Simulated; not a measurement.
## Single-point calculation of HfN

The run: single-point calculation of HfN (P6₃/mmc, 8 atoms in the cell). Method and program: DFT r2SCAN, scalar-relativistic, plane waves, PAW, no spin polarisation.

The structure derives from a Materials Project entry. It belongs to a series of runs on one base structure; here: the relaxed cell repeated 2 times. Figures and captions count atoms from 1; the log counts them from 0 in places.

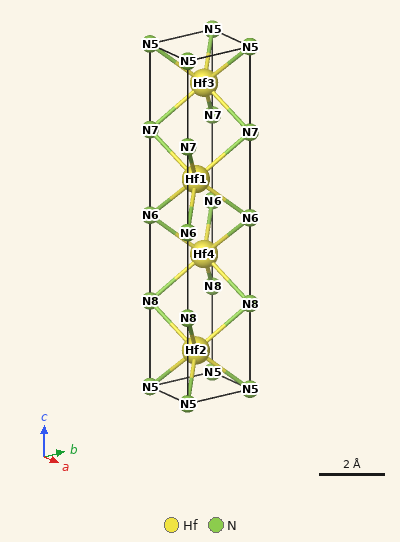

The structure as given in the input (ball-and-stick view of the reduced cell, seen slightly off an axis; atoms are numbered from 1 in the order of the input).

The input
```yaml
crystal:
  lattice:
    - [-3.1443010834, 0.0, 0.0]
    - [-1.5721505417, -2.7230446154, 0.0]
    - [0.0, 0.0, 10.8504899323]
  atoms:
    - { symbol: Hf, position: [0.6666666667, 0.6666666667, 0.375] }
    - { symbol: Hf, position: [0.6666666667, 0.6666666667, 0.875] }
    - { symbol: Hf, position: [0.3333333333, 0.3333333333, 0.125] }
    - { symbol: Hf, position: [0.3333333333, 0.3333333333, 0.625] }
    - { symbol: "N", position: [0.0, 1.0, 0.0] }
    - { symbol: "N", position: [0.0, 1.0, 0.5] }
    - { symbol: "N", position: [0.0, 1.0, 0.25] }
    - { symbol: "N", position: [0.0, 1.0, 0.75] }
basis:
  ecutwfc: 500
kpoints:
  mp_grid: { grid: [17, 17, 5] }
hamiltonian:
  xc: r2scan
scf:
  occupations: { method: gaussian, width: 0.15 }
output:
  forces: true
  stress: true
  eigenvalues: true
```

Launch command:
```bash
dft run input.yaml --threads 2 --pin off --max-ram 5120MiB --backend cpu --events-out ev --progress --plain --runs-dir out
```

Output
```
Engine: dft, x86_64-unknown-linux-gnu
Pseudopotentials: kind: paw
Pseudopotential: Hf, paw, valence charge 26, recommended cutoff 500 eV (meta_gga), Hf.paw
Pseudopotential: N, paw, valence charge 5, recommended cutoff 500 eV (meta_gga), N.paw
Functional definition: r2SCAN
  parameter k0 = 0.174
  parameter k1 = 0.065
  parameter a1 = 4.9479
  exchange = r2scan_x(k0 = k0, k1 = k1, a1 = a1)
  correlation = r2scan_c
Crystal: 8 atoms, lattice volume = 92.903 Å³
Basis set: ecut = 500 eV, 2343 PW (Γ), exchange–correlation on 96×96×320 points (64 copies of the dense FFT grid, shifted against one another)
Bands: 75, of which v1, the nominal top of the filled ones, is band 62 counted from 1 (61 counted from 0)
Symmetry: 48 space group operations
Space group: P63/mmc (ITA 194), of the structure as read, at distance tolerance 4.5e-5 Å
k-points: 99 of 1445
Non-local potential: Hf, projectors of the file, l = 0: 3, l = 1: 2, l = 2: 2, l = 3: 3
Non-local potential: N, projectors of the file, l = 0: 2, l = 1: 2, l = 2: 1
PAW form: soft (Blöchl's): semilocal exchange-correlation on the pseudo side does not see the compensation charge
PAW frozen core: Hf, regenerated for the run's functional (the file was generated under x = pbe(κ = 0.804, μ = 0.2195149727645171), c = pbe(β = 0.06672455060314922))
PAW frozen core: N, regenerated for the run's functional (the file was generated under x = pbe(κ = 0.804, μ = 0.2195149727645171), c = pbe(β = 0.06672455060314922))
PAW one-centre angular grid: Hf, 974 points (default); XC on 160 Gauss nodes
PAW one-centre angular grid: N, 302 points (default); XC on 160 Gauss nodes
Initial density: superposition of atomic densities (neutral atoms: chi_scale 0, normalization atom), corrected by the library's trained network
Initial wavefunctions: pseudopotential atomic-orbital guess
Functional: x = r2scan, c = r2scan; τ floored in thin density (d = 2e-4 eV/Å³)
SCF iter   1: F=—  HF=-64486.209998 eV  |F-HF|=—  |Δ(HF+E_count)|=         —  Δρ=1.37e-2  dr2=1.47e-1  dr2_τ=5.76e-1  ethr=1.77e-3  ⟨swp⟩=4.9  Hψ=22665  notcnv=0  defer=60
preconditioner: auto → Kerker (q_TF=auto, 2.863 Å⁻¹)  [metal: Δε(μ)=0.018 eV  Ē_g=19.178 eV  σ=0.150 eV  W_gap=0.07  n_scr=38 (ndim 8)  ℏωp=41.5 eV  f_vac=0.000  D(μ)=1.56/eV (n_scr^D=6)]
SCF iter   2: F=—  HF=-64486.447235 eV  |F-HF|=—  |Δ(HF+E_count)|=   2.37e-1  Δρ=8.24e-3  dr2=6.61e-2  dr2_τ=4.21e-3  ethr=1.19e-4  ⟨swp⟩=2.0  Hψ=15442  notcnv=0  defer=586
SCF iter   3: F=—  HF=-64486.438708 eV  |F-HF|=—  |Δ(HF+E_count)|=   8.53e-3  Δρ=5.14e-3  dr2=1.85e-2  dr2_τ=1.70e-3  ethr=5.33e-5  ⟨swp⟩=2.0  Hψ=10844  notcnv=0  defer=586
SCF iter   4: F=—  HF=-64486.438175 eV  |F-HF|=—  |Δ(HF+E_count)|=   5.33e-4  Δρ=1.70e-3  dr2=2.33e-3  dr2_τ=1.47e-4  ethr=1.49e-5  ⟨swp⟩=2.0  Hψ=8060  notcnv=0  defer=586
SCF iter   5: F=—  HF=-64486.438248 eV  |F-HF|=—  |Δ(HF+E_count)|=   7.31e-5  Δρ=3.68e-4  dr2=1.66e-4  dr2_τ=4.28e-6  ethr=1.88e-6  ⟨swp⟩=2.0  Hψ=11352  notcnv=0  defer=586
SCF iter   6: F=—  HF=-64486.438273 eV  |F-HF|=—  |Δ(HF+E_count)|=   2.50e-5  Δρ=1.09e-4  dr2=1.04e-5  dr2_τ=1.06e-6  ethr=1.34e-7  ⟨swp⟩=2.0  Hψ=12972  notcnv=0  defer=586
SCF iter   7: F=—  HF=-64486.438252 eV  |F-HF|=—  |Δ(HF+E_count)|=   2.19e-5  Δρ=2.46e-5  dr2=4.62e-7  dr2_τ=4.78e-8  ethr=8.41e-9  ⟨swp⟩=2.0  Hψ=11589  notcnv=0  defer=586
SCF iter   8: F=-64486.438252 eV  HF=-64486.438252 eV  |F-HF|=3.80e-8  |Δ(HF+E_count)|=   1.86e-8  Δρ=8.89e-6  dr2=8.87e-8  dr2_τ=5.11e-9  ethr=8.06e-11  ⟨swp⟩=9.9  Hψ=35099  notcnv=0
SCF 1 converged in 8 iterations: F = -64486.438252 eV  dr2 = 8.87e-8
  greatest PAW one-centre occupation: 0.998 electrons in one spin orbital (limit 2), on the Hf atom at site 3 (counted from 0), in its partial waves of l = 3
```

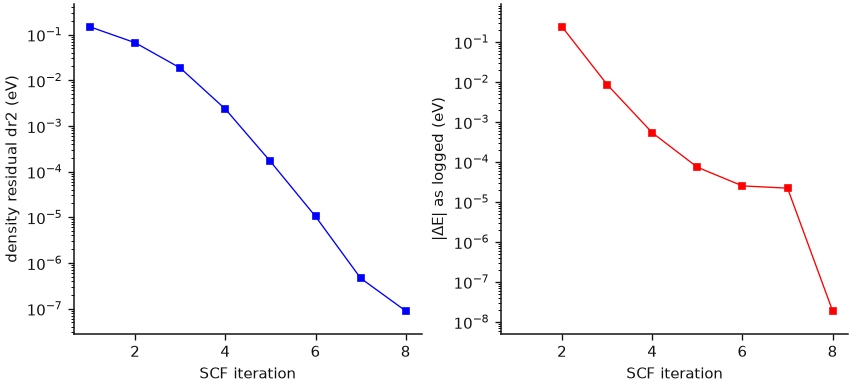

Convergence of the self-consistent field: density residual dr2 and size of the energy change against the SCF iteration. The residual falls at every step.

```
SCF converged after 8 iterations
Free energy (F): -64486.438252 eV
Harris-Foulkes:  -64486.438252 eV  (|F-HF|=3.80e-8)
Internal energy: -64486.420516 eV  (E = F + TS)
E sigma→0 (E₀):  -64486.429384 eV
Entropy (-TS):   -0.017736 eV (-2.217 meV/atom)
Fermi energy:    23.294880 eV
--- Per-component energies (eV) ---
  E_band       = 622.066683
  E_kinetic    = 2230.136733
  E_local      = -18983.949371  (includes V_loc(G=0)·N_el)
  E_nonlocal   = -4812.912670
  E_hartree    = 9011.598499
  E_xc         = -1378.805932
  E_vxc        = -1520.194788  (∫ρ·V_xc dr)
  E_paw        = -28323.332207  (= ΣΔE_a)
  E_vpaw       = 5609.003293  (= ΣTr[D̂ρ^β])
  E_aug_tail   = 0.000068  (compensation charges beyond the density's cutoff)
  E_vtau       = 76.807163  (kinetic-family band-sum trace: ∫τ·v_τ [+ j·A + Jᵃ·Aᵃ] dr)
  E_ewald      = -22230.323466
  E_core_change = 1.167829  (= ΣΔE_core)
  E_smearing   = -0.017736  (= −TS)
  E_closure    = 0.000000  (closes the sum)
  Σ components = -64486.438252   (vs F -64486.438252, Δ=0.00e0)
--- Forces (eV/Å), atoms counted from 1 ---
  atom   1  Hf     0.00000000    -0.00000000     0.00000000
  atom   2  Hf    -0.00000000    -0.00000000     0.00000000
  atom   3  Hf    -0.00000000     0.00000000     0.00000000
  atom   4  Hf    -0.00000000     0.00000000     0.00000000
  atom   5  N      0.00000000     0.00000000     0.00000000
  atom   6  N      0.00000000     0.00000000     0.00000000
  atom   7  N      0.00000000    -0.00000000    -0.00000000
  atom   8  N      0.00000000    -0.00000000    -0.00000000
  max |Σ_I F_I| component: 1.63e-27 eV/Å
--- Stress (GPa, compression-positive) ---
       -0.031280       0.000000       0.000000
        0.000000      -0.031280       0.000000
        0.000000       0.000000       0.006187
  P = ⅓ Tr σ = -0.0188 GPa (-0.188 kbar)
--- Band table (eV; the first three rows and the last of 99) ---
  k-point 0: bands = ["-40.9963", "-40.9724", "-40.9724", "-40.9483", "-9.6798", "-9.2736", "-9.2736", "-8.8299", "-8.7253", "-8.7253", "-8.6975", "-8.6975", "-8.6975", "-8.6975", "-8.6697", "-8.6697", "5.0917", "6.3240", "6.3240", "7.8843", "10.5917", "10.6016", "10.6072", "10.6072", "10.6178", "10.6178", "10.6216", "10.6216", "10.6216", "10.6216", "10.6609", "10.6689", "10.6689", "10.6698", "10.6698", "10.6712", "10.6712", "10.6871", "10.6871", "10.6979", "10.6979", "10.6979", "10.6979", "10.7437", "10.7447", "10.7447", "10.7456", "10.7567", "14.3942", "17.0964", "17.0964", "18.2635", "18.2635", "18.6461", "18.6461", "18.6461", "18.6461", "19.4724", "19.4724", "21.3454", "22.8407", "24.1416", "24.1416", "24.4566", "25.2370", "25.2370", "25.3172", "25.3172", "25.3568", "26.3319", "26.3319", "26.3319", "26.3319", "26.4478", "26.4478"]
  k-point 1: bands = ["-40.9952", "-40.9798", "-40.9649", "-40.9494", "-9.6607", "-9.4027", "-9.1409", "-8.8527", "-8.7239", "-8.7239", "-8.7061", "-8.7061", "-8.6889", "-8.6889", "-8.6710", "-8.6710", "5.1483", "5.9226", "6.7533", "7.7924", "10.5930", "10.6040", "10.6074", "10.6074", "10.6109", "10.6149", "10.6149", "10.6199", "10.6306", "10.6306", "10.6611", "10.6639", "10.6647", "10.6647", "10.6718", "10.6718", "10.6811", "10.6918", "10.6918", "10.6918", "10.6918", "10.7013", "10.7013", "10.7437", "10.7444", "10.7450", "10.7456", "10.7476", "14.5331", "16.2537", "18.0138", "18.2755", "18.2755", "18.4947", "18.4947", "18.8353", "18.8353", "19.4124", "19.4124", "20.8538", "23.2273", "24.2690", "24.2690", "24.5771", "24.8597", "25.3732", "25.4077", "25.4077", "25.4147", "25.7577", "25.7577", "25.8760", "26.4621", "26.4621", "27.2165"]
  k-point 2: bands = ["-40.9918", "-40.9865", "-40.9582", "-40.9529", "-9.6048", "-9.5164", "-9.0179", "-8.9180", "-8.7200", "-8.7200", "-8.7138", "-8.7138", "-8.6811", "-8.6811", "-8.6750", "-8.6750", "5.3142", "5.5782", "7.1736", "7.5385", "10.5969", "10.6031", "10.6082", "10.6082", "10.6100", "10.6105", "10.6105", "10.6164", "10.6414", "10.6414", "10.6533", "10.6533", "10.6615", "10.6622", "10.6772", "10.6772", "10.6844", "10.6844", "10.6979", "10.6979", "10.7013", "10.7014", "10.7014", "10.7259", "10.7439", "10.7441", "10.7452", "10.7454", "14.9251", "15.5164", "18.3140", "18.3140", "18.3849", "18.3849", "18.9776", "19.0478", "19.0478", "19.2548", "19.2548", "19.9512", "23.8235", "24.3649", "24.6247", "24.6247", "24.9197", "25.1464", "25.1464", "25.3861", "25.4126", "25.4451", "25.6702", "25.6703", "26.0694", "26.0694", "28.1625"]
  k-point 98: bands = ["-40.9162", "-40.9159", "-40.9140", "-40.9136", "-9.4425", "-9.4188", "-9.3237", "-9.2911", "-9.2826", "-9.2641", "-9.1877", "-9.1523", "-9.0023", "-8.9664", "-8.9556", "-8.9305", "6.9164", "6.9632", "7.1880", "7.2259", "10.6332", "10.6343", "10.6385", "10.6390", "10.6561", "10.6566", "10.6586", "10.6601", "10.6615", "10.6637", "10.6677", "10.6689", "10.6700", "10.6705", "10.6745", "10.6796", "10.6840", "10.6865", "10.6873", "10.6906", "10.6936", "10.7063", "10.7145", "10.7146", "10.7173", "10.7202", "10.7814", "10.7921", "15.9499", "16.1408", "16.1567", "16.4385", "17.0863", "17.3156", "17.7682", "18.0586", "18.1322", "18.3626", "18.9467", "19.3722", "23.1083", "23.3005", "23.8603", "23.8881", "26.6858", "27.0001", "27.0850", "27.4580", "28.3725", "28.4249", "28.7329", "28.8548", "29.4093", "29.5128", "29.6441"]
```

Key numbers

| quantity | value |
| --- | --- |
| outcome | converged |
| space group (tolerance 0.01 Å) | P6₃/mmc (194) |
| electrons treated | 124 |
| free energy | −64486.4383 eV |
| Fermi energy | 23.295 eV |
| gap on the k-point mesh | none (metallic) |
| pressure | −0.02 GPa |
| largest force (length of the vector) | under 0.001 eV/Å |
| hardware | 2 threads of Intel Xeon @ 2.50GHz (Skylake/Cascade Lake), 189 GiB of memory available, shared host |
| wall time | 71 s (CPU time 2.1 min) |
| peak memory | 0.99 GiB |

Notes

Spin–orbit coupling is left out, which matters for Hf.
